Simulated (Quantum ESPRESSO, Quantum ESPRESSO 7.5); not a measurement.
## Complex bands of Si (diamond type) under compression and tension

Aim: the equilibrium lattice constant of Si (diamond type), and how gap and tunnelling decay along [001] change around it.

Method: plane-wave DFT, PBE, GBRV ultrasoft pseudopotentials, in Quantum ESPRESSO 7.5.

Experimental background.

“Enhanced near-infrared absorber: two-step fabricated structured black silicon and its device application” (2018, pmc:6179974) reports for Si, diamond cubic, by absorptance spectroscopy with Tauc analysis (unstructured n-type silicon wafer, reference for black silicon, 300 K): band gap (indirect optical gap from Tauc plot of Kubelka-Munk function) 1.12 eV [Extrapolated Tauc tangent of Kubelka-Munk function at room temperature; phonon-assisted …].

### 1. Starting point

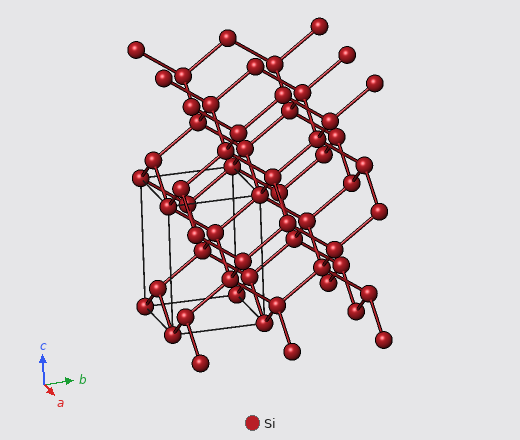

The cell as given, from the side, with the c axis up (silicon red). 2×2×2 cells are drawn. Some periodic images of atoms are drawn too.

### 2. Self-consistent run, a = 5.142 Å

pwcond needs a cell whose third axis lies along the current and stands perpendicular to the other two.

File a0.scf.in:

```
&control
  prefix = 'a0.scf'
  outdir = './out'
  pseudo_dir = './pseudo'
  calculation = 'scf'
  tprnfor = .true.
/
&system
  ibrav = 0
  nat = 4
  ntyp = 1
  ecutwfc = 40
  ecutrho = 200
  occupations = 'fixed'
  nbnd = 12
/
&electrons
  conv_thr = 1e-09
  mixing_beta = 0.6
  electron_maxstep = 120
/
ATOMIC_SPECIES
  Si  28.0850  si_pbe_v1.uspp.F.UPF
CELL_PARAMETERS angstrom
  3.63594306886123 0.00000000000000 0.00000000000000
  0.00000000000000 3.63594306886123 0.00000000000000
  0.00000000000000 0.00000000000000 5.14200000000000
ATOMIC_POSITIONS crystal
  Si  0.000000000000 0.000000000000 0.000000000000
  Si  0.500000000000 0.000000000000 0.250000000000
  Si  0.500000000000 0.500000000000 0.500000000000
  Si  0.000000000000 0.500000000000 0.750000000000
K_POINTS automatic
  6 6 6 0 0 0
```

Run with:

```bash
$ OMP_NUM_THREADS=1 mpirun -n 4 pw.x -nk 4 -in a0.scf.in > a0.scf.out
```

What it wrote:

```text
Program PWSCF v.7.5 starts
[citation notice left out]

     Parallel version (MPI & OpenMP), running on       4 processor cores
     Number of MPI processes:                 4
     Threads/MPI process:                     1

     MPI processes distributed on     1 nodes
[...]
Current dimensions of program PWSCF are:
     Max number of different atomic species (ntypx) = 10
     Max number of k-points (npk) =  40000
     Max angular momentum in pseudopotentials (lmaxx) =  4
     Found identity + ( -0.5000 -0.5000 -0.5000) symmetry
     This is a supercell, fractional translations are disabled
     Message from routine setup:
     using ibrav=0 with symmetry is DISCOURAGED, use correct ibrav instead

     K-points division:     npool     =       4
     Subspace diagonalization in iterative solution of the eigenvalue problem:
     a serial algorithm will be used

     G-vector sticks info
     --------------------
     sticks:   dense  smooth     PW     G-vecs:    dense   smooth      PW
     Sum         749     593    185                21919    15679    2725

     Using Slab Decomposition

     bravais-lattice index     =            0
     lattice parameter (alat)  =       6.8709  a.u.
     unit-cell volume          =     458.7360 (a.u.)^3
     number of atoms/cell      =            4
     number of atomic types    =            1
     number of electrons       =        16.00
     number of Kohn-Sham states=           12
     kinetic-energy cutoff     =      40.0000  Ry
     charge density cutoff     =     200.0000  Ry
     scf convergence threshold =      1.0E-09
     mixing beta               =       0.6000
     number of iterations used =            8  plain     mixing
     Exchange-correlation= SLA  PW   PBE  PBE
                           (   1   4   3   4   0   0   0)

     celldm(1)=   6.870937  celldm(2)=   0.000000  celldm(3)=   0.000000
     celldm(4)=   0.000000  celldm(5)=   0.000000  celldm(6)=   0.000000

     crystal axes: (cart. coord. in units of alat)
               a(1) = (   1.000000   0.000000   0.000000 )
               a(2) = (   0.000000   1.000000   0.000000 )
               a(3) = (   0.000000   0.000000   1.414214 )

     reciprocal axes: (cart. coord. in units 2 pi/alat)
               b(1) = (  1.000000  0.000000  0.000000 )
               b(2) = (  0.000000  1.000000  0.000000 )
               b(3) = (  0.000000  0.000000  0.707107 )

     PseudoPot. # 1 for Si read from file:
     ./pseudo/si_pbe_v1.uspp.F.UPF
     Pseudo is Ultrasoft + core correction, Zval =  4.0
     Generated by new atomic code, or converted to UPF format
     Using radial grid of  899 points,  6 beta functions with:
                l(1) =   0
                l(2) =   0
                l(3) =   1
                l(4) =   1
                l(5) =   2
                l(6) =   2
     Q(r) pseudized with  8 coefficients,  rinner =    0.900   0.900   0.900
                                                       0.900   0.900

     atomic species   valence    mass     pseudopotential
     Si                4.00    28.08500     Si( 1.00)

      8 Sym. Ops. (no inversion) found

   Cartesian axes

     site n.     atom                  positions (alat units)
         1        Si     tau(   1) = (   0.0000000   0.0000000   0.0000000  )
         2        Si     tau(   2) = (   0.5000000   0.0000000   0.3535534  )
         3        Si     tau(   3) = (   0.5000000   0.5000000   0.7071068  )
         4        Si     tau(   4) = (   0.0000000   0.5000000   1.0606602  )

     number of k points=    40
                       cart. coord. in units 2pi/alat
        k(    1) = (   0.0000000   0.0000000   0.0000000), wk =   0.0092593
        k(    2) = (   0.0000000   0.0000000   0.1178511), wk =   0.0185185
        k(    3) = (   0.0000000   0.0000000   0.2357023), wk =   0.0185185
        k(    4) = (   0.0000000   0.0000000  -0.3535534), wk =   0.0092593
        k(    5) = (   0.0000000   0.1666667   0.0000000), wk =   0.0370370
        k(    6) = (   0.0000000   0.1666667   0.1178511), wk =   0.0740741
        k(    7) = (   0.0000000   0.1666667   0.2357023), wk =   0.0740741
        k(    8) = (   0.0000000   0.1666667  -0.3535534), wk =   0.0370370
        k(    9) = (   0.0000000   0.3333333   0.0000000), wk =   0.0370370
        k(   10) = (   0.0000000   0.3333333   0.1178511), wk =   0.0740741
[...]
k(   40) = (  -0.5000000  -0.5000000  -0.3535534), wk =   0.0092593

     Dense  grid:    21919 G-vectors     FFT dimensions: (  32,  32,  45)

     Smooth grid:    15679 G-vectors     FFT dimensions: (  27,  27,  40)

     Estimated max dynamical RAM per process >      36.04 MB

     Estimated total dynamical RAM >     128.09 MB

     Initial potential from superposition of free atoms

     starting charge      15.9973, renormalised to      16.0000
     Starting wfcs are   16 randomized atomic wfcs

     total cpu time spent up to now is        0.9 secs

     per-process dynamical memory:    22.3 Mb

     Self-consistent Calculation

     iteration #  1     ecut=    40.00 Ry     beta= 0.60
     Davidson diagonalization with overlap
     ethr =  1.00E-02,  avg # of iterations =  3.7

     Threshold (ethr) on eigenvalues was too large:
     Diagonalizing with lowered threshold

     Davidson diagonalization with overlap
     ethr =  8.60E-04,  avg # of iterations =  1.2

     total cpu time spent up to now is        1.5 secs

     total energy              =     -38.31521608 Ry
     estimated scf accuracy    <       0.14484344 Ry

     iteration #  2     ecut=    40.00 Ry     beta= 0.60
[...]
total energy              =     -38.31956216 Ry
     estimated scf accuracy    <       0.01128245 Ry

     iteration #  3     ecut=    40.00 Ry     beta= 0.60
[...]
total energy              =     -38.32057680 Ry
     estimated scf accuracy    <       0.00021849 Ry

     iteration #  4     ecut=    40.00 Ry     beta= 0.60
[...]
total energy              =     -38.32074445 Ry
     estimated scf accuracy    <       0.00000593 Ry

     iteration #  5     ecut=    40.00 Ry     beta= 0.60
[...]
total energy              =     -38.32074909 Ry
     estimated scf accuracy    <       0.00000019 Ry

     iteration #  6     ecut=    40.00 Ry     beta= 0.60
[...]
total energy              =     -38.32074914 Ry
     estimated scf accuracy    <       0.00000004 Ry

     iteration #  7     ecut=    40.00 Ry     beta= 0.60
[...]
End of self-consistent calculation

          k = 0.0000 0.0000 0.0000 (  1923 PWs)   bands (ev):

    -5.1336  -0.3631  -0.3631   4.7293   4.7293   8.0388   8.0391   8.0391
     8.3789   8.3789  10.6534  10.6535

          k = 0.0000 0.0000 0.1179 (  1943 PWs)   bands (ev):

    -4.9943  -1.7594   1.1972   4.8532   4.8532   7.4365   7.5136   7.5136
     8.2786   8.8443  10.3375  11.3482

          k = 0.0000 0.0000 0.2357 (  1968 PWs)   bands (ev):

    -4.5781  -2.9455   2.8543   5.2215   5.2215   6.1070   6.6207   6.6207
     8.4992   9.6618   9.7172  12.7374

          k = 0.0000 0.0000-0.3536 (  1964 PWs)   bands (ev):

    -3.8914  -3.8914   4.5233   4.5233   5.8216   5.8216   5.8216   5.8216
     8.9886   8.9886  11.0190  11.0190

          k = 0.0000 0.1667 0.0000 (  1944 PWs)   bands (ev):

    -4.8558  -0.4698  -0.0730   3.4665   4.9529   6.4096   6.9905   7.9216
     8.6403  10.5055  10.9327  11.1724

          k = 0.0000 0.1667 0.1179 (  1955 PWs)   bands (ev):

    -4.7185  -1.5835   1.0775   3.7355   5.0727   5.4775   7.5142   7.5144
     8.7998  10.6810  10.8385  11.3970

[...]
highest occupied, lowest unoccupied level (ev):     8.0391    8.2786

!    total energy              =     -38.32074914 Ry
     estimated scf accuracy    <          7.8E-10 Ry

     The total energy is the sum of the following terms:
     one-electron contribution =      12.86066814 Ry
     hartree contribution      =       1.95645338 Ry
     xc contribution           =     -17.65818786 Ry
     ewald contribution        =     -35.47968281 Ry

     convergence has been achieved in   7 iterations

     Forces acting on atoms (cartesian axes, Ry/au):

     atom    1 type  1   force =     0.00000000    0.00000000    0.00000000
     atom    2 type  1   force =     0.00000000    0.00000000   -0.00000341
     atom    3 type  1   force =     0.00000000    0.00000000    0.00000000
     atom    4 type  1   force =     0.00000000    0.00000000    0.00000341

     Total force =     0.000005     Total SCF correction =     0.000001
     SCF correction compared to forces is large: reduce conv_thr to get better values

[...]
=------------------------------------------------------------------------------=
   JOB DONE.
=------------------------------------------------------------------------------=
```

Elapsed: 4.2 s, on 4 MPI ranks of Intel Xeon Platinum 8488C (Sapphire Rapids), shared host; peak memory 0.32 GiB; 16 s of CPU time.

Read from the output:

| Quantity | Value |
| --- | --- |
| free energy | -521.3804 eV |
| valence top, on the run's zero | 8.039 eV |
| conduction bottom, on the run's zero | 8.279 eV |
| gap by band count | 0.2395 eV |

(Part 1 of 4 ends here.)

[Logs are printed without paths, hosts, clocks, repeated set-up lines and the standing remarks that a program may print on its own settings, such as how far it seeks lower states.]

[Hosts, paths, dates, database ids (printed as entryN), source tags and the programs' standing remarks are cut or masked in the printed files.]

[Maps of the electrostatic potential energy from the unnamed code leave out the sawtooth potential of an applied field or a dipole correction, so their vacuum need not be flat; planar profiles and work functions include it.]
